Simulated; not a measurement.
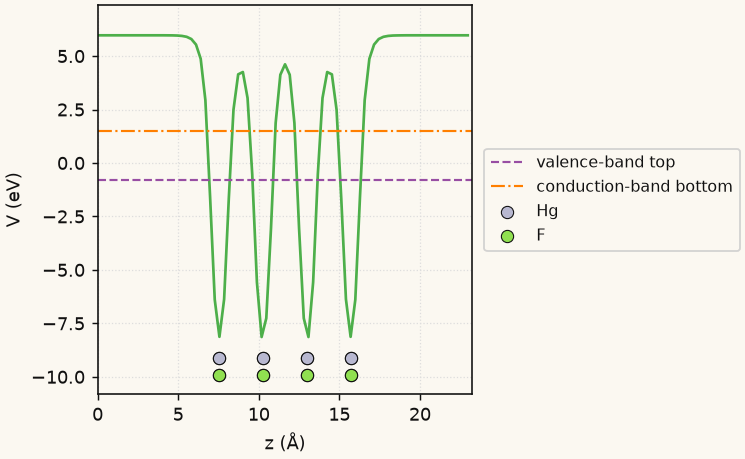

Plane-averaged electrostatic potential energy of an electron across the slab; circles at the bottom mark the heights of the atoms.

This input was run:

```
crystal:
  lattice:
    - [5.5031249678, 0.0, 0.0]
    - [-2.7515624839, 5.4491540049, 0.0]
    - [0.0, 0.0, 23.2546874517]
  atoms:
    - { symbol: Hg, position: [0.3825701348, 0.7651335259, 0.3250062223] }
    - { symbol: Hg, position: [0.6174298652, 0.2348664741, 0.3250062223] }
    - { symbol: F, position: [0.1891602149, 0.3783123075, 0.3245113533] }
    - { symbol: F, position: [0.8108397851, 0.6216876925, 0.3245113533] }
    - { symbol: Hg, position: [0.8825069694, 0.7650086202, 0.4402344394] }
    - { symbol: Hg, position: [0.1174930306, 0.2349913798, 0.4402344394] }
    - { symbol: F, position: [0.6859558154, 0.3719038061, 0.4409832582] }
    - { symbol: F, position: [0.3140441846, 0.6280961939, 0.4409832582] }
    - { symbol: Hg, position: [0.3825069711, 0.7650086225, 0.5597656528] }
    - { symbol: Hg, position: [0.6174930289, 0.2349913775, 0.5597656528] }
    - { symbol: F, position: [0.1859558147, 0.3719038056, 0.559016692] }
    - { symbol: F, position: [0.8140441853, 0.6280961944, 0.559016692] }
    - { symbol: Hg, position: [0.882570132, 0.7651335246, 0.6749938041] }
    - { symbol: Hg, position: [0.117429868, 0.2348664754, 0.6749938041] }
    - { symbol: F, position: [0.6891602059, 0.3783122952, 0.6754885778] }
    - { symbol: F, position: [0.3108397941, 0.6216877048, 0.6754885778] }
basis:
  ecutwfc: 420
kpoints:
  mp_grid: { grid: [6, 5, 1] }
  band_path:
    path: [[0.5, 0, 0], [0, 0, 0], [0, 0.5, 0], [0.5, 0.5, 0], [0, 0, 0]]
    npoints: 12
hamiltonian:
  xc: pbe
scf:
  occupations: { method: gaussian, width: 0.05 }
  n_extra_bands: 38
output:
  forces: true
  eigenvalues: true
  populations: true
  fatbands: true
efield:
  axis: 3
  dipole_correction: true
  ramp_width: 0.04
```

Command:
```bash
dft run input.yaml --threads 4 --pin off --max-ram 10240MiB --backend cpu --events-out ev --progress --plain --runs-dir out
```

### What are the ionisation potential and the electron affinity of the slab?

From the vacuum level at the right face the ionisation potential is 6.76 eV and the electron affinity 4.47 eV; the left face gives the same. The slab's gap, their difference before rounding, is 2.29 eV. The two vacuum levels agree, so the slab has no net dipole along its normal.

### How thick are slab and vacuum?

The outermost atoms are 8.2 Å apart, which leaves 15.1 Å of vacuum in a cell 23.3 Å high.

Spin-orbit coupling is left out, which matters for Hg.

The PBE single point behind this (16 atoms in its input) took 5.4 min (wall time) on 4 threads of Arm Neoverse V1, with a peak memory of 4.2 GiB. The host was shared with other jobs. The program was a development build.
